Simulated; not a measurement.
# KI: phonon dispersion

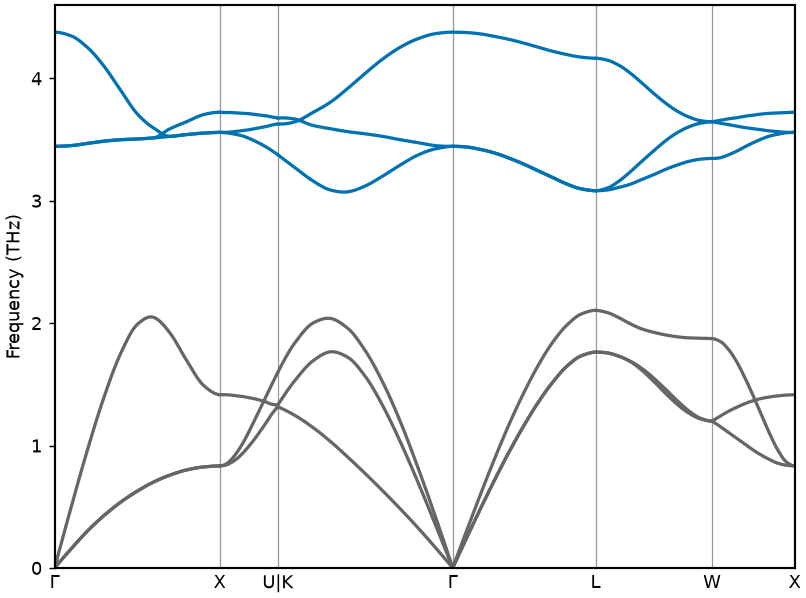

KI (space group Fm3̄m, No. 225), a = 6.817 Å. The phonons were computed with LDA by linear response on a 4 × 4 × 4 mesh of wavevectors (a plane-wave cutoff of 420 eV and 8 × 8 × 8 k-points), at the computed lattice constants. Acoustic and optical branches have colours of their own.

The primitive cell holds two atoms, which makes six branches: three acoustic ones and three optical ones. On the lines shown the spectrum ends at 4.38 THz, at Γ. Between 2.10 and 3.07 THz there are no modes; this gap parts the acoustic from the optical branches on these lines. Along Γ–X, for example, the two lowest branches coincide: they are the transverse acoustic pair, which reaches 0.83 THz at X. The slopes of the acoustic branches next to Γ give speeds of sound towards X of 1.1 km/s for the two transverse waves and 3.4 km/s for the longitudinal one. The LO–TO splitting is included. It puts the highest mode at Γ, approached from X, at 4.38 THz; without it all modes there would lie at 3.44 THz or below.

Cost of the run (DFPT phonons, LDA, KI, 2 atoms, k-mesh 8×8×8, cutoff 420 eV, q-mesh 4×4×4): 2.3 min of wall time on 4 threads of Arm Neoverse V2, shared host.
